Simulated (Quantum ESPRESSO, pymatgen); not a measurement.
# Which functional gets the lattice constants of Sn right?

Sn, tetragonal, space group I4₁/amd (No. 141), a = 5.832 Å and c = 3.182 Å, as measured (doi:10.1039/c6dt01074a). The cell and the atoms were relaxed at zero pressure with three functionals in Quantum ESPRESSO.

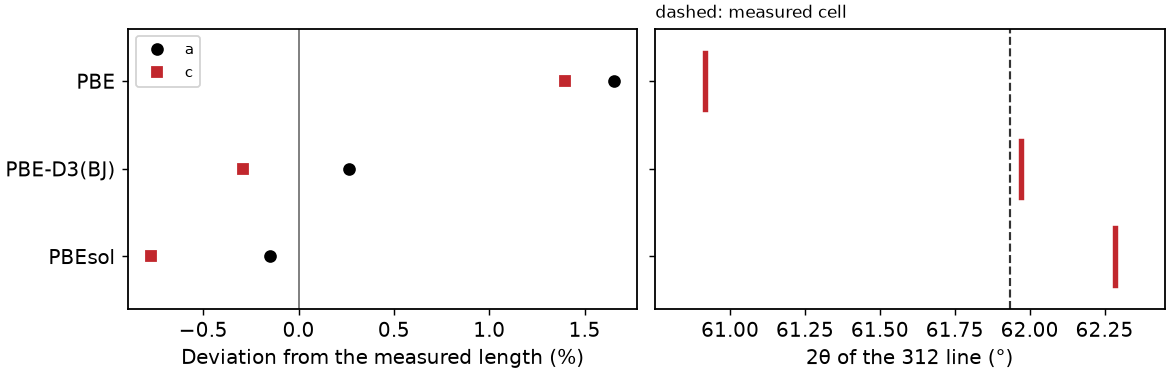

PBE-D3(BJ) comes closest to the measured volume (+0.2 %); PBEsol gives the smallest cell (−1.1 %) and PBE the largest (+4.8 %). The dispersion correction in PBE-D3(BJ) makes the cell's volume 4.3 % smaller than with PBE alone. In a powder pattern that matters: with X-rays of 1.2398 Å the (312) line stands at 61.93° for the measured cell and between 60.91° and 62.29° for the computed ones. The computed cells leave out thermal expansion and zero-point motion, which usually make a real cell slightly larger; it was measured at 298 K.

| functional | a (Å) | c (Å) | volume (%) |
| --- | --- | --- | --- |
| measured | 5.832 | 3.182 |  |
| PBEsol | 5.823 | 3.158 | −1.1 |
| PBE-D3(BJ) | 5.848 | 3.173 | +0.2 |
| PBE | 5.929 | 3.227 | +4.8 |

Run times and hardware (Sn), on shared hosts:

| program | run | level | atoms | k-mesh | cutoff | hardware | wall time |
| --- | --- | --- | --- | --- | --- | --- | --- |
| pymatgen | X-ray powder pattern | – | – | – | – | 4 threads of Arm Neoverse V2 | 1.8 s |
| Quantum ESPRESSO's pw.x | cell relaxation | PBE | 2 | 12×12×12 | 544.2 eV | 4 MPI ranks of Arm Neoverse V2 | 1.9 min |
| Quantum ESPRESSO's pw.x | cell relaxation | PBE-D3(BJ) | 2 | 12×12×12 | 544.2 eV | 4 MPI ranks of Arm Neoverse V2 | 2.7 min |
| Quantum ESPRESSO's pw.x | cell relaxation | PBEsol | 2 | 12×12×12 | 544.2 eV | 4 MPI ranks of Arm Neoverse V2 | 2.3 min |

[This study's Quantum ESPRESSO runs used version 7.5.]
